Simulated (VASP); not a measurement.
# The band structure of GdNi by spin

GdNi (space group Cmcm, No. 63); a = 3.715 Å, b = 10.228 Å and c = 4.097 Å. Computed with PBEsol+U in VASP (6 × 6 × 5 k-points). The cell of 4 atoms carries a moment of 14.87 μB. Zero is the Fermi level, the same for both spins.

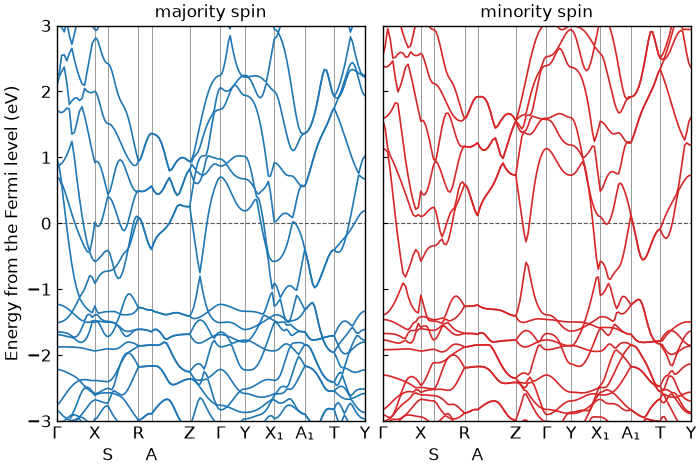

Three majority bands cross the Fermi level. Two minority bands cross the Fermi level. The bands are those of this one magnetic state; whether another order of the moments lies lower isn't tested here.

Run time: 3.2 min on 8 MPI ranks of Intel Xeon 6975P-C (Granite Rapids), shared host (VASP, SCF and bands, PBEsol+U, spin-polarised, GdNi, 4 atoms, k-mesh 6×6×5, cutoff 450 eV).
